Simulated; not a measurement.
# Single-point calculation, with input and output: Ga3N4 (charge −1)

- system: Ga3N4, charge −1
- method: RKS r2SCAN-D4/def2-TZVPD

The geometry comes from this level: PBE-D4/def2-SVPD.

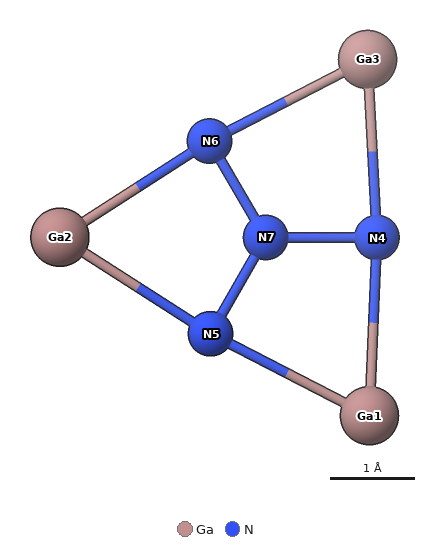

Figure 1. The structure as given in the input (ball-and-stick view, seen on its broad side; atoms are numbered from 1 in the order of the input). Sticks mark near contacts.

**The input**
```yaml
crystal:
  periodic: [false, false, false]
  atoms:
    - {symbol: Ga, position_ang: [-2.052965, -0.045000, -1.350871]}
    - {symbol: Ga, position_ang: [-0.110665, 0.584159, 2.385009]}
    - {symbol: Ga, position_ang: [2.164406, -0.533430, -1.035559]}
    - {symbol: N, position_ang: [0.059837, -0.316121, -1.289961]}
    - {symbol: N, position_ang: [-1.170769, 0.288318, 0.560129]}
    - {symbol: N, position_ang: [1.110369, 0.023704, 0.730819]}
    - {symbol: N, position_ang: [-0.000204, -0.001631, 0.000423]}
basis:
  gaussian: {orbitals: def2-TZVPD, initial_orbitals: start.molden}
total_charge: -1
hamiltonian: {xc: r2scan, dispersion: d4}
scf: {omitted_lower_state_checks: [starts]}
output: {orbitals: {seedname: orbitals}}
```

Run on 4 threads of Arm Neoverse V1, 23 GiB of memory available, shared host.

Launched with:
```bash
dft run in.yaml --threads 4 --pin off --events-out ev --progress --plain --max-ram 4787MiB
```

**The program's output**
```
Functional definition: r2SCAN
  name "r2SCAN"
  cite "Furness, Kaplan, Ning, Perdew & Sun, J. Phys. Chem. Lett. 11, 8208 (2020) doi:10.1021/acs.jpclett.0c02405"
  cite "Furness, Kaplan, Ning, Perdew & Sun, J. Phys. Chem. Lett. 11, 9248 (2020) doi:10.1021/acs.jpclett.0c03077"
  parent r2scan
  parameter k0 = 0.174
  parameter k1 = 0.065
  parameter a1 = 4.9479
  exchange = r2scan_x(k0 = k0, k1 = k1, a1 = a1)
  correlation = r2scan_c
these checks for a lower state are left out or cut short: starts
1844 factors; their error is unknown
mean field evaluation 1: about -163092.6762 eV, gradient 1.0e1 eV
mean field evaluation 2: about -163092.7777 eV, gradient 1.5e-1 eV
mean field evaluation 4: about -163092.7175 eV, gradient 6.7e-4 eV
mean field -163092.71745354 eV, -5993.5468182032 hartree, gradient 2.3e-5 eV, S^2 0.000000; 0 other end points of the search recorded, 0 dependent functions left out
reference -163092.71746958 eV, -5993.5468187928 hartree; 61, 61 occupied and 249, 249 virtual orbitals, 1844 factors
Total energy: -163092.79629915 eV, -5993.5497157259 hartree
Checks for a lower state left out: starts
```

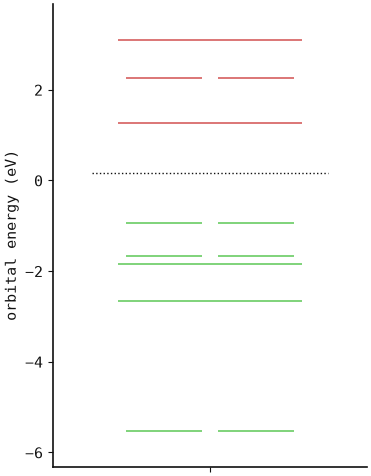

Figure 2. Orbital energies near the frontier; the dotted line parts filled from empty levels, and levels within 0.02 eV of each other stand side by side. Highest filled −0.95 eV, lowest empty 1.26 eV, 2.21 eV apart.

**Key numbers**

| quantity | value |
| --- | --- |
| outcome | converged |
| total energy | −163092.7963 eV |
| mean-field energy | −163092.7175 eV |
| dispersion energy | −0.0788 eV |
| SCF solution under orbital rotations | stable |
| HOMO | −0.95 eV |
| LUMO | 1.26 eV |
| wall time | 12 s (CPU time 46 s) |
| peak memory | 0.76 GiB |
